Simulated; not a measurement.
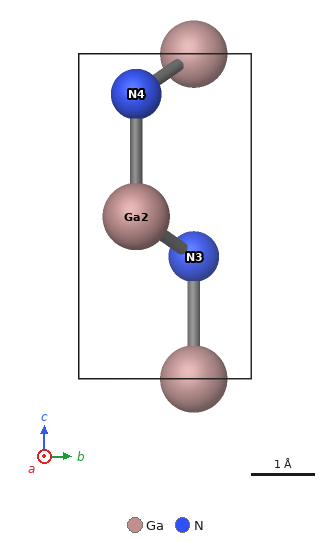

*The structure (ball-and-stick view of the cell of the calculation, along the a axis; atoms are numbered from 1 in the order of the input). An atom can appear more than once, as a periodic image.*

Near neighbours in the periodic cell (some may lie outside the picture): Ga has 4 N at 1.95 Å; N has 4 Ga at 1.95 Å.

# GaN: Wannier-function calculation

The run: Wannier-function calculation of GaN (P6₃mc, 4 atoms in the cell). Method and program: maximally localised Wannier functions of r2SCAN bands, plane waves, PAW, no spin polarisation.

The structure derives from an entry of the Crystallography Open Database. The geometry comes from this level: r2SCAN. It belongs to a series of runs on one base structure; here: anion p. Figures and captions count atoms from 1; the log counts them from 0 in places.

The input
```yaml
crystal:
  lattice:
    - [3.1831495813, 0.0, 0.0]
    - [-1.5915747906, 2.7566884014, 0.0]
    - [0.0, 0.0, 5.1836255286]
  atoms:
    - { symbol: Ga, position: [0.3333333333, 0.6666666667, -0.0008868509] }
    - { symbol: Ga, position: [0.6666666667, 0.3333333333, 0.4991131491] }
    - { symbol: "N", position: [0.3333333333, 0.6666666667, 0.3758868509] }
    - { symbol: "N", position: [0.6666666667, 0.3333333333, 0.8758868509] }
kpoints:
  mp_grid: { grid: [9, 9, 4] }
  band_path:
    path:
      - [[0.0, 0.0, 0.0], [0.5, 5.92566264044e-17, -3.915549525723e-19], [0.3333333333333, 0.3333333333333, -7.831099051445e-19], [0.0, 0.0, 0.0], [7.169763154219e-52, 9.224443834001e-36, 0.5], [0.5, 5.914590587259e-17, 0.5], [0.3333333333333, 0.3333333333333, 0.5], [7.169763154219e-52, 9.224443834001e-36, 0.5]]
      - [[0.5, 5.914590587259e-17, 0.5], [0.5, 5.92566264044e-17, -3.915549525723e-19]]
      - [[0.3333333333333, 0.3333333333333, 0.5], [0.3333333333333, 0.3333333333333, -7.831099051445e-19]]
    npoints: 10
hamiltonian:
  xc: r2scan
scf:
  occupations: { method: fixed }
  n_extra_bands: 6
output:
  forces: false
  stress: false
  eigenvalues: true
  wannier:
    kmesh: [6, 6, 4]
    projections: [{ species: "N", l: p, shell: 2 }]
    minimise: true
    write_hr: true
    conv_tol: 1.0e-08
    max_iter: 3000
  write_density: true
  write_potential: true
  elf: true
  volumetric_format: npy
```

File wannier.win
```
! dft wannier90 interface
! projections by site (counted from 0) and shell: 2 2P, 3 2P
! states of the run's bands (counted from 1): 13-18
! their least projectability: 0.7169
num_bands = 6
num_wann  = 6
num_iter  = 2000
conv_tol = 1e-8
conv_window = 5
guiding_centres = true
write_hr = true

begin unit_cell_cart
Ang
        3.183149581270209  -2.8867611590191926e-11                      0.0
      -1.5915747906101048        2.756688401440233                      0.0
                      0.0                      0.0             5.1836255286
end unit_cell_cart

begin atoms_frac
Ga        0.3333333333333333       0.6666666666666666            -0.0008868509
Ga        0.6666666666666666       0.3333333333333333             0.4991131491
N         0.3333333333333333       0.6666666666666666             0.3758868509
N         0.6666666666666666       0.3333333333333333             0.8758868509
end atoms_frac

mp_grid = 6 6 4
```

Run on 4 threads of Arm Neoverse V1, 24 GiB of memory available, shared host.

Command:
```bash
dft run input.yaml --threads 4 --pin off --max-ram 3686MiB --backend cpu --events-out ev --progress --plain --runs-dir out
```

Output
```
scf.n_extra_bands = 6 over 18 filled bands (N_el = 36.0): the run solves 24 bands
Engine: dft, aarch64-unknown-linux-gnu
Pseudopotentials: kind: paw
Pseudopotential: Ga, paw, valence charge 13, recommended cutoff 500 eV (meta_gga), Ga.paw
Pseudopotential: N, paw, valence charge 5, recommended cutoff 500 eV (meta_gga), N.paw
Functional definition: r2SCAN
  parameter k0 = 0.174
  parameter k1 = 0.065
  parameter a1 = 4.9479
  exchange = r2scan_x(k0 = k0, k1 = k1, a1 = a1)
  correlation = r2scan_c
Crystal: 4 atoms, lattice volume = 45.486 Å³
Basis set: ecut = 500 eV, 1129 PW (Γ), exchange–correlation on 96×96×160 points (64 copies of the dense FFT grid, shifted against one another)
Bands: 24, of which v1, the nominal top of the filled ones, is band 18 counted from 1 (17 counted from 0)
Symmetry: 12 space group operations
Space group: P63mc (ITA 186), of the structure as read, at distance tolerance 3.6e-5 Å
k-points: 36 of 324 (time reversal used)
Non-local potential: Ga, projectors of the file, l = 0: 2, l = 1: 2, l = 2: 3, l = 3: 1
Non-local potential: N, projectors of the file, l = 0: 2, l = 1: 2, l = 2: 1
PAW form: soft (Blöchl's): semilocal exchange-correlation on the pseudo side does not see the compensation charge
PAW frozen core: Ga, regenerated for the run's functional (the file was generated under x = pbe(κ = 0.804, μ = 0.2195149727645171), c = pbe(β = 0.06672455060314922))
PAW frozen core: N, regenerated for the run's functional (the file was generated under x = pbe(κ = 0.804, μ = 0.2195149727645171), c = pbe(β = 0.06672455060314922))
PAW one-centre angular grid: Ga, 590 points (default); XC on 160 Gauss nodes
PAW one-centre angular grid: N, 302 points (default); XC on 160 Gauss nodes
Initial density: superposition of atomic densities (neutral atoms: chi_scale 0, normalization atom), corrected by the library's trained network
Initial wavefunctions: pseudopotential atomic-orbital guess
Functional: x = r2scan, c = r2scan; τ floored in thin density (d = 2e-4 eV/Å³)
SCF iter   1: F=—  HF=-8352.711368 eV  |F-HF|=—  |Δ(HF+E_count)|=         —  Δρ=1.25e-2  dr2=2.67e-2  dr2_τ=1.92e-1  ethr=1.77e-3  ⟨swp⟩=4.1  Hψ=3015  notcnv=0  defer=97
preconditioner: auto → Resta (q_TF=auto, 2.624 Å⁻¹)  ε∞=4.1  [insulator: Δε(μ)=2.312 eV  Ē_g=18.809 eV  n_scr=22 (ndim 8)  ℏωp=33.0 eV  f_vac=0.008  ε∞_Penn≈4.1]
SCF iter   2: F=—  HF=-8352.774699 eV  |F-HF|=—  |Δ(HF+E_count)|=   6.33e-2  Δρ=5.82e-3  dr2=9.37e-3  dr2_τ=3.13e-4  ethr=7.41e-5  ⟨swp⟩=2.3  Hψ=1893  notcnv=0  defer=141
SCF iter   3: F=—  HF=-8352.774176 eV  |F-HF|=—  |Δ(HF+E_count)|=   5.23e-4  Δρ=3.67e-3  dr2=2.58e-3  dr2_τ=8.94e-5  ethr=2.60e-5  ⟨swp⟩=3.0  Hψ=1452  notcnv=0  defer=142
SCF iter   4: F=—  HF=-8352.774204 eV  |F-HF|=—  |Δ(HF+E_count)|=   2.75e-5  Δρ=2.85e-4  dr2=1.97e-5  dr2_τ=8.95e-6  ethr=7.15e-6  ⟨swp⟩=3.0  Hψ=1455  notcnv=0  defer=142
SCF iter   5: F=—  HF=-8352.774228 eV  |F-HF|=—  |Δ(HF+E_count)|=   2.39e-5  Δρ=1.29e-4  dr2=3.74e-6  dr2_τ=4.32e-7  ethr=5.48e-8  ⟨swp⟩=2.0  Hψ=1361  notcnv=0  defer=73
SCF iter   6: F=—  HF=-8352.774232 eV  |F-HF|=—  |Δ(HF+E_count)|=   4.40e-6  Δρ=3.80e-5  dr2=6.89e-7  dr2_τ=3.20e-8  ethr=1.04e-8  ⟨swp⟩=2.7  Hψ=1441  notcnv=0  defer=75
SCF iter   7: F=—  HF=-8352.774232 eV  |F-HF|=—  |Δ(HF+E_count)|=   3.89e-8  Δρ=1.75e-5  dr2=1.38e-7  dr2_τ=9.27e-9  ethr=1.91e-9  ⟨swp⟩=2.1  Hψ=1429  notcnv=0  defer=75
SCF iter   8: F=-8352.774232 eV  HF=-8352.774232 eV  |F-HF|=1.81e-8  |Δ(HF+E_count)|=   2.22e-8  Δρ=8.24e-6  dr2=3.06e-8  dr2_τ=5.61e-10  ethr=2.78e-10  ⟨swp⟩=6.8  Hψ=2950  notcnv=0
SCF 1 converged in 8 iterations: F = -8352.774232 eV  dr2 = 3.06e-8
  greatest PAW one-centre occupation: 0.995 electrons in one spin orbital (limit 2), on the Ga atom at site 0 (counted from 0), in its partial waves of l = 2
NSCF: frozen V_eff on 93 k-points
NSCF: frozen V_eff on 24 k-points
the Wannier pass solved 24 of the 144 points of its mesh, and has the states at the others by symmetry: states obtained by the crystal's operations at points that were solved too leave a residual of 4.43e-13 eV (read by the count's bands and the next), within 6.67e-6 eV
SCF converged after 8 iterations
Free energy (F): -8352.774232 eV
Harris-Foulkes:  -8352.774232 eV  (|F-HF|=1.81e-8)
Internal energy: -8352.774232 eV  (E = F + TS)
E sigma→0 (E₀):  -8352.774232 eV
Fermi energy:    9.486232 eV
--- Per-component energies (eV) ---
  E_band       = -29.667332
  E_kinetic    = 494.363960
  E_local      = -3904.084364  (includes V_loc(G=0)·N_el)
  E_nonlocal   = 952.977249
  E_hartree    = 1801.786912
  E_xc         = -243.546745
  E_vxc        = -287.262327  (∫ρ·V_xc dr)
  E_paw        = -4274.773751  (= ΣΔE_a)
  E_vpaw       = -904.920322  (= ΣTr[D̂ρ^β])
  E_aug_tail   = -0.000045  (compensation charges beyond the density's cutoff)
  E_vtau       = 15.681553  (kinetic-family band-sum trace: ∫τ·v_τ [+ j·A + Jᵃ·Aᵃ] dr)
  E_ewald      = -3178.132179
  E_core_change = -1.365269  (= ΣΔE_core)
  E_smearing   = -0.000000  (= −TS)
  E_closure    = 0.000000  (closes the sum)
  Σ components = -8352.774232   (vs F -8352.774232, Δ=0.00e0)
--- Band table (eV; the first three rows and the last of 36) ---
  k-point 0: bands = ["-7.3243", "-6.3460", "-4.4047", "-4.3894", "-4.3894", "-4.3221", "-4.3221", "-4.1097", "-4.1097", "-4.0124", "-4.0124", "-2.8753", "2.2938", "8.4188", "8.4188", "9.4502", "9.4862", "9.4862", "11.8368", "14.3204", "19.4570", "20.0857", "20.0857", "20.9713"]
  k-point 1: bands = ["-7.1491", "-6.4401", "-4.3844", "-4.3844", "-4.3448", "-4.3366", "-4.3366", "-4.0910", "-4.0910", "-4.0225", "-4.0225", "-3.3838", "3.3442", "7.9424", "8.5686", "8.5686", "9.3235", "9.3235", "13.0461", "14.4223", "19.0373", "19.7667", "20.1669", "20.1669"]
  k-point 2: bands = ["-6.7525", "-6.7525", "-4.3652", "-4.3652", "-4.3652", "-4.3652", "-4.0555", "-4.0555", "-4.0526", "-4.0526", "-4.0526", "-4.0526", "5.5577", "5.5577", "8.9396", "8.9396", "8.9396", "8.9396", "14.2666", "14.2666", "18.6820", "18.6820", "20.6063", "20.6063"]
  k-point 35: bands = ["-6.1576", "-6.1576", "-4.2545", "-4.2545", "-4.2392", "-4.2392", "-4.0893", "-4.0893", "-4.0707", "-4.0707", "-2.4641", "-2.4641", "3.2349", "3.2349", "5.1877", "5.1877", "7.9614", "7.9614", "16.5186", "16.5186", "17.3668", "17.3668", "19.3513", "19.3513"]
Wannier search: line search 1 of at most 3000: gauge-dependent spread (as the search counts it) 0.1694845 Å², largest recent change 1.7e-2 Å² and fall left 1.5e-5 Å² against conv_tol 1.0e-8 Å², 0 stops escaped
```

File rho_z.tsv
```
# z_ang	rho[e/angstrom^3]
# format = dft-planar-average/11
# lattice	3.183149581	-0.000000000	0.000000000
# lattice	-1.591574791	2.756688401	0.000000000
# lattice	0.000000000	0.000000000	5.183625529
# sites	4
# site	31	0.000000000	1.837792268	-0.004597103
# site	31	1.591574791	0.918896134	2.587215661
# site	7	0.000000000	1.837792268	1.948456676
# site	7	1.591574791	0.918896134	4.540269440
0.000000	2.193362e0
0.129591	1.813034e0
0.259181	1.154411e0
0.388772	6.281191e-1
0.518363	3.484394e-1
0.647953	2.273514e-1
0.777544	1.788338e-1
0.907134	1.663283e-1
1.036725	1.784696e-1
1.166316	2.131740e-1
1.295906	2.723147e-1
1.425497	3.594283e-1
1.555088	4.708943e-1
1.684678	5.884259e-1
1.814269	6.932392e-1
1.943860	7.866577e-1
2.073450	9.001031e-1
2.203041	1.115726e0
2.332631	1.524445e0
2.462222	2.016267e0
2.591813	2.193362e0
2.721403	1.813034e0
2.850994	1.154411e0
2.980585	6.281191e-1
3.110175	3.484394e-1
3.239766	2.273514e-1
3.369357	1.788338e-1
3.498947	1.663283e-1
3.628538	1.784696e-1
3.758129	2.131740e-1
3.887719	2.723147e-1
4.017310	3.594283e-1
4.146900	4.708943e-1
4.276491	5.884259e-1
4.406082	6.932392e-1
4.535672	7.866577e-1
4.665263	9.001031e-1
4.794854	1.115726e0
4.924444	1.524445e0
5.054035	2.016267e0
```

File v_z.tsv
```
# z_ang	v_es[eV]	v_tot[eV]
# format = dft-planar-average/11
# xc	r2scan
# density_cutoff_ev	2000
# datasets	Ga=:simpson_from_first_knot:soft:shift=0	N=:simpson_from_first_knot:soft:shift=0
# lattice	3.183149581	-0.000000000	0.000000000
# lattice	-1.591574791	2.756688401	0.000000000
# lattice	0.000000000	0.000000000	5.183625529
# sites	4
# site	31	0.000000000	1.837792268	-0.004597103
# site	31	1.591574791	0.918896134	2.587215661
# site	7	0.000000000	1.837792268	1.948456676
# site	7	1.591574791	0.918896134	4.540269440
0.000000	2.803333e0	-1.047247e1
0.129591	3.629904e0	-8.817152e0
0.259181	4.227379e0	-7.323738e0
0.388772	5.011823e0	-5.523920e0
0.518363	6.089851e0	-3.348400e0
0.647953	7.496723e0	-1.227290e0
0.777544	9.103897e0	6.243040e-1
0.907134	1.056303e1	2.286384e0
1.036725	1.148704e1	3.048872e0
1.166316	1.179643e1	2.784390e0
1.295906	1.124728e1	1.573956e0
1.425497	9.647804e0	-9.394970e-1
1.555088	7.286156e0	-4.291697e0
1.684678	4.502034e0	-7.911147e0
1.814269	1.788793e0	-1.131373e1
1.943860	-2.100601e-1	-1.391510e1
2.073450	-1.095976e0	-1.520807e1
2.203041	-8.703114e-1	-1.525389e1
2.332631	1.656386e-1	-1.416698e1
2.462222	1.544867e0	-1.235189e1
2.591813	2.803333e0	-1.047247e1
2.721403	3.629904e0	-8.817152e0
2.850994	4.227379e0	-7.323738e0
2.980585	5.011823e0	-5.523920e0
3.110175	6.089851e0	-3.348400e0
3.239766	7.496723e0	-1.227290e0
3.369357	9.103897e0	6.243040e-1
3.498947	1.056303e1	2.286384e0
3.628538	1.148704e1	3.048872e0
3.758129	1.179643e1	2.784390e0
3.887719	1.124728e1	1.573956e0
4.017310	9.647804e0	-9.394970e-1
4.146900	7.286156e0	-4.291697e0
4.276491	4.502034e0	-7.911147e0
4.406082	1.788793e0	-1.131373e1
4.535672	-2.100601e-1	-1.391510e1
4.665263	-1.095976e0	-1.520807e1
4.794854	-8.703114e-1	-1.525389e1
4.924444	1.656386e-1	-1.416698e1
5.054035	1.544867e0	-1.235189e1
```

File wannier.spreads.toml
```
omega_i_ang2 = 9.206364440144334
omega_d_ang2 = 0.004408463466814978
omega_od_ang2 = 0.16434245701738306
omega_total_ang2 = 9.375115360628532
least_projectability = 0.7169194819673227
b_vectors_match_mmn = true
n_iter = 28
converged = true
rejected_fitted_steps = 1

[[wannier]]
r = [-0.0443464129433133, 1.9347918756170355, 2.0222530624448094]
spread = 1.547012659835814

[[wannier]]
r = [1.529744644399788, 1.0058013220932869, 4.614065872257529]
spread = 1.5470126668381745

[[wannier]]
r = [1.6359220298504498, 0.8218971608941236, 4.614065857609534]
spread = 1.5470126750621809

[[wannier]]
r = [0.06182918375470196, 1.7508866809446624, 2.0222531388872875]
spread = 1.5470126853695634

[[wannier]]
r = [1.6066627068679624, 0.9276071765787173, 4.401003435972736]
spread = 1.593532336478301

[[wannier]]
r = [-0.015087804742983539, 1.8290810320072186, 1.8091906714031212]
spread = 1.5935323370444348

[[curvature_check]]
after_line_search = 9
omega_tilde_before_ang2 = 0.16898037823518183
krylov_steps = 28
lowest_ritz_value_ang2 = -0.0035121490445952
residual_ang2 = 1.6808961630251837e-18
settled = true
first_negative_step = 4
curvature_along_ang2 = -0.0035004593580026363
angle_rad = 0.18734287636592706
omega_tilde_after_ang2 = 0.16888465043067896
outcome = "escaped"

[[curvature_check]]
after_line_search = 28
omega_tilde_before_ang2 = 0.16875092048419804
krylov_steps = 20
lowest_ritz_value_ang2 = 0.0037241545161768863
residual_ang2 = 1.1946909356764443e-11
settled = true
outcome = "no-negative-curvature"
```

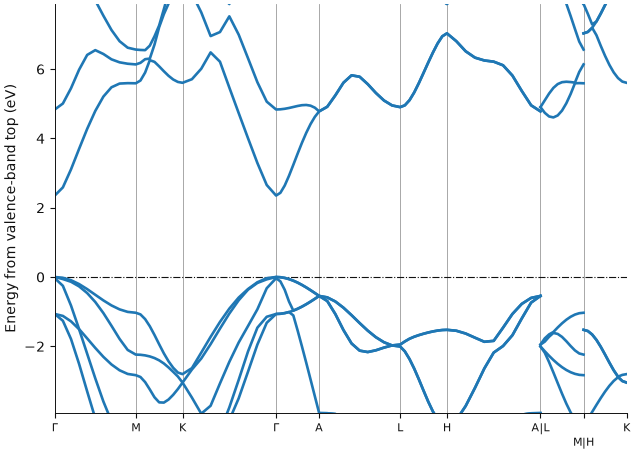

*Band structure along Γ–M–K–Γ–A–L–H–A|L–M|H–K, with energies from the valence-band top.*

There is a gap of 2.35 eV on this path, direct, at Γ.

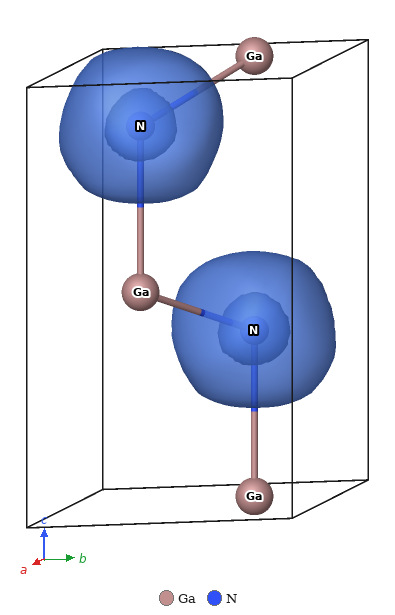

*Isosurface of the electron localisation function at 0.65 (blue), seen slightly off an axis. Core shells and regions of very low density are left out. Sticks mark near contacts. The outline is the cell set on symmetry axes.*

Profiles from the grid: Ga–N (1.95 Å): the ELF is about 0.50 at the midpoint. Core electrons are frozen (PAW), so the fields are smoothed inside the atomic spheres.

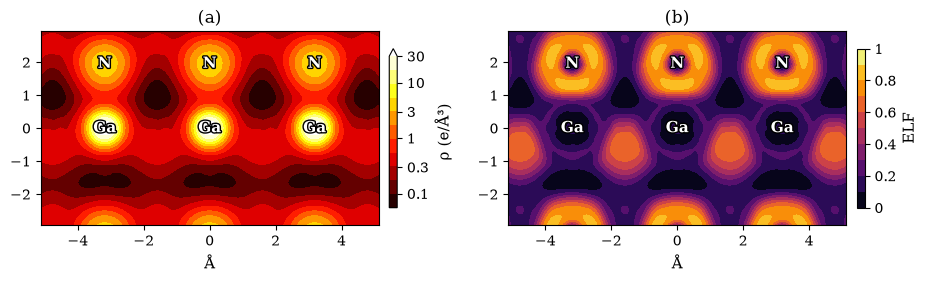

*(a) valence charge density (pseudo); (b) ELF on the (010) plane of the conventional cell.*

The section cuts through Ga and N sites. Ga–N (1.95 Å): ρ at the midpoint is about 0.76 e/Å³; the ELF is about 0.50 at the midpoint. Away from the nuclei the density in this plane falls to 0.06 e/Å³ at its lowest.

Summary

- outcome: converged
- space group (tolerance 0.01 Å): P6₃mc (186)
- electrons treated: 36
- free energy: −8352.7742 eV
- total spread of the Wannier functions: 9.375 Å²
- Fermi energy: 9.486 eV
- gap on the k-point mesh: 2.35 eV
- wall time: 6.1 s (CPU time 22 s)
- peak memory: 0.45 GiB
